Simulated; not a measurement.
# Electronic density of states of Bi₂Se₃ monolayer compressed by 4 %

Bi₂Se₃ monolayer compressed by 4 %, with a = 3.977 Å in the plane. A PBEsol calculation by the program (a plane-wave cutoff of 420 eV and 12 × 12 × 1 k-points). The curves are smoothed (Gaussian, σ = 0.12 eV). Zero is the top of the valence band.

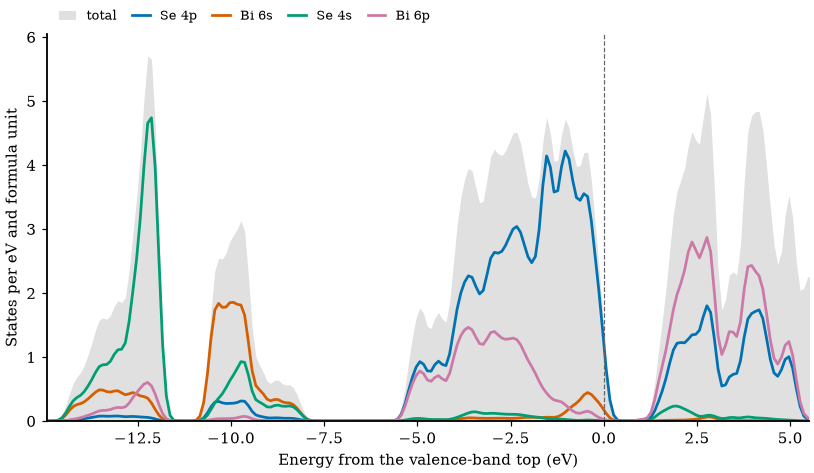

At the top of the valence band, within 1 eV of its edge, the states are mostly Se 4p (86 %). Above the gap of 1.0 eV, the first 1.5 eV of empty states are a mix of Bi 6p (58 %) and Se 4p (31 %). The highest peak of filled states in the plot, at about −12.2 eV, is mainly Se 4s (82 %) with Bi 6p (11 %).

PBEsol as a rule gives too small a gap. Spin–orbit coupling is left out. It splits the 6p states of Bi by over 1 eV, which narrows such gaps, often by several tenths of an eV.

Measured cost: 13 s on 4 threads of Arm Neoverse V1, shared host (SCF, states at listed k-points and DOS, PBEsol, Bi2Se3, 5 atoms, k-mesh 12×12×1, cutoff 420 eV).
